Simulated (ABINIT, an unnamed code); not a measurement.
# A GW chain in ABINIT: WN2 (P-6m2), part 3 of 3

Aim: the G0W0 gap of WN2 (P-6m2) on LDA, step by step.

ABINIT 10.8.3.22 (patched build); LDA and many-body steps on it, plane waves. Known limits of the many-body steps: not at the basis limit; no spin-orbit coupling; coarse k mesh.

So far. Step 3 (Bands along the symmetry lines): The gap is 1.179 eV, −0.081 eV from the run before at this level. Step 4 (Empty states on the mesh, 3×3×4 mesh, 62 bands): On this mesh the gap is 1.260 eV.

## 5. Screening, 3×3×4 mesh, 58 bands, screening to 176.9 eV

The RPA dielectric matrix is built and inverted for each q.

This step: RPA screening on LDA, plane waves, norm-conserving pseudopotentials.

The input, run.abi:

```
acell 3*1.0 Angstrom
rprim 
  2.916411721865 -0.000000000017 0.000000000000
  -1.458205860918 2.525686639039 0.000000000000
  0.000000000000 0.000000000000 3.901108730000
ntypat 2
znucl 74 7
natom 3
typat 1 2 2
xred 
  0.666666666667 0.333333333333 0.500000000000
  0.000000000000 -0.000000000000 0.818249040000
  0.000000000000 -0.000000000000 0.181750960000
pp_dirpath "pseudos"
pseudos "W.upf, N.upf"
ecut 36
ngkpt 3 3 4
nshiftk 1
shiftk 0 0 0
kptopt 1
chksymbreak 0
istwfk *1
occopt 1
irdwfk 1
optdriver 3
nband 58
ecuteps 6.5
inclvkb 2
awtr 1
symchi 1
indata_prefix "in"
outdata_prefix "out"
tmpdata_prefix "tmp"
```

On the command line:

```console
$ abinit run.abi > log
```

Numbers of over 12 decimals in the logs are rounded to 6 here.

Output:

```text
.Version 10.8.3.22 of ABINIT. v10.8.2 released Aug 2026.

 Symmetries : space group P-6 m 2 (#187); Bravais hP (primitive hexag.)
[... echo of the input left out ...]
== DATASET  1 ==================================================================
-   mpi_nproc: 1, omp_nthreads: -1 (-1 if OMP is not activated)

--- !DatasetInfo
iteration_state: {dtset: 1, }
dimensions: {natom: 3, nkpt: 9, mband: 58, nsppol: 1, nspinor: 1, nspden: 1, mpw: 2041, }
cutoff_energies: {ecut:  36.0, pawecutdg:  -1.0, }
electrons: {nelect:   2.40000000E+01, charge:   0.00000000E+00, occopt:   1.00000000E+00, tsmear:   1.00000000E-02, }

 SCREENING: Calculation of the susceptibility and dielectric matrices

 Based on a program developped by R.W. Godby, V. Olevano, G. Onida, and L. Reining.
 Incorporated in ABINIT by V. Olevano, G.-M. Rignanese, and M. Torrent.
.Using double precision arithmetic ; gwpc =  8

[... cell and pseudopotentials left out ...]
--------------------------------------------------------------------------------

 ==== K-mesh for the wavefunctions ====
 Number of points in the irreducible wedge :     9
[... list of points left out ...]
 Together with 12 symmetry operations and time-reversal symmetry
 yields    36 points in the full Brillouin Zone.

 ==== Q-mesh for the screening function ====
 Number of points in the irreducible wedge :     9
[... list of points left out ...]
 Together with 12 symmetry operations and time-reversal symmetry
 yields    36 points in the full Brillouin Zone.

 setmesh: FFT mesh size selected  =    20x   20x   30
          total number of points  =        12000

 vcoul_init : cutoff-mode = AUXILIARY_FUNCTION
 q-points for optical limit:   1
     1)      0.000010    0.000020    0.000030

- screening: taking advantage of time-reversal symmetry
- Maximum band index for partially occupied states nbvw = 12
- Remaining bands to be divided among processors   nbcw = 46
- Number of bands treated by each node ~46

 Number of electrons calculated from density =   24.0000; Expected =   24.0000
 average of density, n =  0.123765
 r_s =    1.2448
 omega_plasma =   33.9355 [eV]

 calculating chi0 at frequencies [eV] :
  1    0.000000E+00    0.000000E+00
  2    0.000000E+00    3.393554E+01

--------------------------------------------------------------------------------
  q-point number  1        q = ( 0.000000, 0.000000, 0.000000) [r.l.u.]
--------------------------------------------------------------------------------
[... chi0 elements left out ...]
 For q-point:  0.000010 0.000020 0.000030
  dielectric constant =  16.9148
  dielectric constant without local fields =  18.6094

  Average fulfillment of the sum rule on Im[epsilon] for q-point    1 :     65.34  [%]
[... wings left out ...]
  q-point number  2        q = ( 0.333333, 0.000000, 0.000000) [r.l.u.]
--------------------------------------------------------------------------------
[... chi0 elements left out ...]
  Average fulfillment of the sum rule on Im[epsilon] for q-point    2 :     77.65  [%]

 [... 7 further q-points ...]
```

This step gave:

- ε∞ with local fields, on this mesh, along the program's q direction: 16.91
- the same without local fields: 18.61
- plasma frequency: 33.94 eV
- plane waves in the screening matrix: 159

Local fields lower ε∞ by 9 %. On a Γ-centred mesh this coarse the value itself is usually too large, while a short band sum pulls it down.

## 6. Self-energy, 3×3×4 mesh, 58 bands, screening to 176.9 eV

The self-energy is evaluated for the states that the input lists, and the levels follow from it, in one-shot runs by the linearised quasiparticle equation.

This step: G0W0 on LDA, plane waves, norm-conserving pseudopotentials.

run.abi: that of step 5 with these lines changed.

```diff
@@ -24,8 +24,19 @@
 irdwfk 1
-optdriver 3
+optdriver 4
 nband 58
+gwcalctyp 0
+ecutsigx 36
+symsigma 1
+nkptgw 3
+kptgw 
+  0.3333333333 0.3333333333 0.5000000000
+  0.3333333333 0.3333333333 0.0000000000
+  0.0000000000 0.0000000000 0.0000000000
+bdgw 
+  11 14
+  11 14
+  10 14
 ecuteps 6.5
-inclvkb 2
-awtr 1
-symchi 1
+irdscr 1
+ppmodel 1
 indata_prefix "in"
```

On the command line:

```console
$ abinit run.abi > log
```

Output:

```text
.Version 10.8.3.22 of ABINIT. v10.8.2 released Aug 2026.

 Symmetries : space group P-6 m 2 (#187); Bravais hP (primitive hexag.)
[... echo of the input left out ...]
== DATASET  1 ==================================================================
-   mpi_nproc: 1, omp_nthreads: -1 (-1 if OMP is not activated)

--- !DatasetInfo
iteration_state: {dtset: 1, }
dimensions: {natom: 3, nkpt: 9, mband: 58, nsppol: 1, nspinor: 1, nspden: 1, mpw: 2041, }
cutoff_energies: {ecut:  36.0, pawecutdg:  -1.0, }
electrons: {nelect:   2.40000000E+01, charge:   0.00000000E+00, occopt:   1.00000000E+00, tsmear:   1.00000000E-02, }

 SIGMA: Calculation of the GW corrections

 Based on a program developped by R.W. Godby, V. Olevano, G. Onida, and L. Reining.
 Incorporated in ABINIT by V. Olevano, G.-M. Rignanese, and M. Torrent.
.Using double precision arithmetic ; gwpc =  8

[... cell and pseudopotentials left out ...]
--------------------------------------------------------------------------------

 ==== K-mesh for the wavefunctions ====
 Number of points in the irreducible wedge :     9
[... list of points left out ...]
 Together with 12 symmetry operations and time-reversal symmetry
 yields    36 points in the full Brillouin Zone.

 ==== Q-mesh for screening function ====
 Number of points in the irreducible wedge :     9
[... list of points left out ...]
 Together with 12 symmetry operations and time-reversal symmetry
 yields    36 points in the full Brillouin Zone.

 vcoul_init : cutoff-mode = AUXILIARY_FUNCTION
 q-points for optical limit:   1
     1)      0.000010    0.000020    0.000030
 setmesh: FFT mesh size selected  =    25x   25x   40
          total number of points  =        25000

 Number of electrons calculated from density =   24.0000; Expected =   24.0000
 average of density, n =  0.123765
 r_s =    1.2448
 omega_plasma =   33.9355 [eV]

 === KS Band Gaps ===
  >>>> For spin  1
   Minimum direct gap =   1.6519 [eV], located at k-point      :   0.3333  0.3333  0.5000
   Fundamental gap    =   1.2604 [eV], Top of valence bands at :   0.3333  0.3333  0.5000
                                       Bottom of conduction at :   0.3333  0.3333  0.0000
 SIGMA fundamental parameters:
 PLASMON POLE MODEL  1
 number of plane-waves for SigmaX                 2041
 number of plane-waves for SigmaC and W            159
 number of plane-waves for wavefunctions          2041
 number of bands                                    58
 number of independent spin polarizations            1
 number of spinorial components                      1
 number of k-points in IBZ                           9
 number of q-points in IBZ                           9
 number of symmetry operations                      12
 number of k-points in BZ                           36
 number of q-points in BZ                           36
 number of frequencies for dSigma/dE                 9
 frequency step for dSigma/dE [eV]                0.25
 number of omega for Sigma on real axis              0
 max omega for Sigma on real axis  [eV]           0.00
 zcut for avoiding poles [eV]                     0.10

 EPSILON^-1 parameters (SCR file):
 dimension of the eps^-1 matrix on file            159
 dimension of the eps^-1 matrix used               159
 number of plane-waves for wavefunctions          2041
 number of bands                                    58
 number of q-points in IBZ                           9
 number of frequencies                               2
 number of real frequencies                          1
 number of imag frequencies                          1

 matrix elements of self-energy operator (all in [eV])

 Perturbative Calculation

--- !SelfEnergy_ee
iteration_state: {dtset: 1, }
kpoint     : [   0.333,    0.333,    0.500, ]
spin       : 1
KS_gap     :    1.652
QP_gap     :    2.074
Delta_QP_KS:    0.422
data: !SigmaeeData |
     Band     E0 <VxcDFT>   SigX SigC(E0)      Z dSigC/dE  Sig(E)    E-E0       E
       11  10.580 -15.275 -17.954   2.861   0.811  -0.233 -15.128   0.147  10.727
       12  14.224 -17.990 -18.782   1.585   0.807  -0.239 -17.350   0.640  14.864
       13  15.875 -17.786 -12.303  -4.174   0.812  -0.232 -16.724   1.062  16.938
       14  16.050 -17.592 -12.518  -3.667   0.815  -0.226 -16.444   1.148  17.198

--- !SelfEnergy_ee
iteration_state: {dtset: 1, }
kpoint     : [   0.333,    0.333,    0.000, ]
spin       : 1
KS_gap     :    2.046
QP_gap     :    2.725
Delta_QP_KS:    0.679
data: !SigmaeeData |
     Band     E0 <VxcDFT>   SigX SigC(E0)      Z dSigC/dE  Sig(E)    E-E0       E
       11  12.821 -16.371 -17.254   1.488   0.816  -0.226 -15.878   0.493  13.315
       12  13.438 -17.775 -20.404   3.173   0.799  -0.252 -17.340   0.434  13.872
       13  15.484 -17.168 -12.251  -3.553   0.816  -0.225 -16.054   1.113  16.597
       14  18.904 -19.085 -12.191  -5.256   0.802  -0.247 -17.772   1.312  20.216

--- !SelfEnergy_ee
iteration_state: {dtset: 1, }
kpoint     : [   0.000,    0.000,    0.000, ]
spin       : 1
KS_gap     :    2.511
QP_gap     :    3.101
Delta_QP_KS:    0.590
data: !SigmaeeData |
     Band     E0 <VxcDFT>   SigX SigC(E0)      Z dSigC/dE  Sig(E)    E-E0       E
       10  12.115 -17.958 -19.689   2.414   0.803  -0.245 -17.410   0.549  12.664
       11  12.115 -17.958 -19.689   2.414   0.803  -0.245 -17.410   0.549  12.664
       12  13.045 -16.557 -17.248   1.424   0.817  -0.224 -15.958   0.599  13.644
       13  15.556 -17.597 -12.717  -3.417   0.813  -0.231 -16.408   1.189  16.745
       14  15.556 -17.597 -12.717  -3.417   0.813  -0.231 -16.408   1.189  16.745

== END DATASET(S) ==============================================================
================================================================================

 -outvars: echo values of variables after computation  --------
           etotal      0.0000000000E+00
            nband          58
             nkpt           9
          spgroup         187
 [... the other variables as echoed above ...]

 Calculation completed.
```

Numbers from this step:

- G0W0 gap on the points computed: 1.733 eV
- starting gap on the mesh: 1.260 eV
- k of the valence top: 0.3333, 0.3333, 0.5
- k of the conduction bottom: 0.3333, 0.3333, 0
- Z at the valence top: 0.807
- Z at the conduction bottom: 0.816
- least direct G0W0 gap on the computed points: 2.074 eV

The gap on the mesh goes from 1.26 eV to 1.73 eV, a correction of +0.47 eV.

Limits: finite bands, cutoff and mesh; no spin-orbit coupling; coarse k mesh. v1 is the top filled band, c1 the lowest empty one. Levels before and after the correction, in eV, zero at the valence-band top of each column:

|  | conduction bottom | valence top |
| --- | --- | --- |
| Kohn-Sham | 1.26 | 0.00 |
| G0W0 | 1.73 | 0.00 |

|  | level | energy (eV) |
| --- | --- | --- |
| Kohn-Sham | (0.333 0.333 0.5) v2 | -3.644 |
| Kohn-Sham | (0.333 0.333 0.5) v1 | 0.000 |
| Kohn-Sham | (0.333 0.333 0.5) c1 | 1.652 |
| Kohn-Sham | (0.333 0.333 0.5) c2 | 1.827 |
| Kohn-Sham | (0.333 0.333 0) v2 | -1.402 |
| Kohn-Sham | (0.333 0.333 0) v1 | -0.785 |
| Kohn-Sham | (0.333 0.333 0) c1 | 1.260 |
| Kohn-Sham | (0.333 0.333 0) c2 | 4.680 |
| G0W0 | (0.333 0.333 0.5) v2 | -4.137 |
| G0W0 | (0.333 0.333 0.5) v1 | 0.000 |
| G0W0 | (0.333 0.333 0.5) c1 | 2.074 |
| G0W0 | (0.333 0.333 0.5) c2 | 2.334 |
| G0W0 | (0.333 0.333 0) v2 | -1.549 |
| G0W0 | (0.333 0.333 0) v1 | -0.992 |
| G0W0 | (0.333 0.333 0) c1 | 1.733 |
| G0W0 | (0.333 0.333 0) c2 | 5.352 |

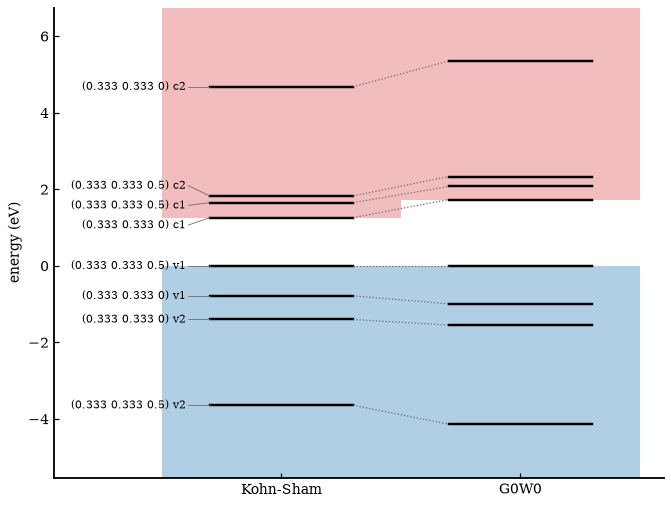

Levels before and after the correction. Shaded: valence and conduction bands.

## 8. What came out

```json
{"LDA gap": "1.18 eV, indirect", "G0W0 gap on the mesh": "1.73 eV", "G0W0 gap over the zone (rigid shift)": "1.65 eV", "GW settings": "3×3×4 mesh, 58 bands, screening to 176.9 eV, Godby-Needs plasmon pole", "known limits": "not at the basis limit; no spin-orbit coupling; coarse k mesh"}
```

In words: G0W0 moves the gap on the mesh from 1.26 eV to 1.73 eV (+0.47 eV), with Z of 0.81 and 0.82 at the edges. The mesh misses the band edges by 0.08 eV in all; a rigid shift gives 1.65 eV for the zone. Local fields lower the RPA ε∞ on this mesh from 18.61 to 16.91; a Γ-centred mesh this coarse tends to raise both, most where the direct gap is narrow, while a short band sum lowers them. Only 3 of the mesh's irreducible points were corrected, so a valley elsewhere could overtake. Bands and cutoff are finite, so the gap is not at the basis limit. The miss can reach some tenths of an eV and take either sign; the mesh is an error of its own. In the G0W0 run levels were corrected at 3 k points alone, so a gap called «on the mesh» is the least over those, and an edge elsewhere would be missed. A denser mesh or path gives a starting gap of 1.18 eV: the GW mesh misses a band edge, so its gaps are not the fundamental one. The 3×3×4 mesh is coarse for this cell, which bears on the long-range parts of exchange and screening. The many-body steps are scalar-relativistic: spin-orbit coupling is not in them.

[Paths, hosts, dates, memory and timing lines, banners, echoed tables and standing remarks are left out of the program output.]

[Logs are printed without paths, hosts, clocks, repeated set-up lines and the standing remarks that a program may print on its own settings, such as how far it seeks lower states.]

[Runs of the session that timed out or met a known fault of the program may be left out.]

[Hosts, paths, dates, database ids (printed as entryN), source tags and the programs' standing remarks are cut or masked in the printed files.]

[G0W0 gaps are taken among the corrected bands and points alone; a level outside them can change the order at an edge.]

[Where the unnamed code stands beside ABINIT at settings called matched, ABINIT's density can come from a denser mesh and the files from another edition; pairs whose starting gaps differed by over 0.03 eV were left out, so agreement reads better than it is.]
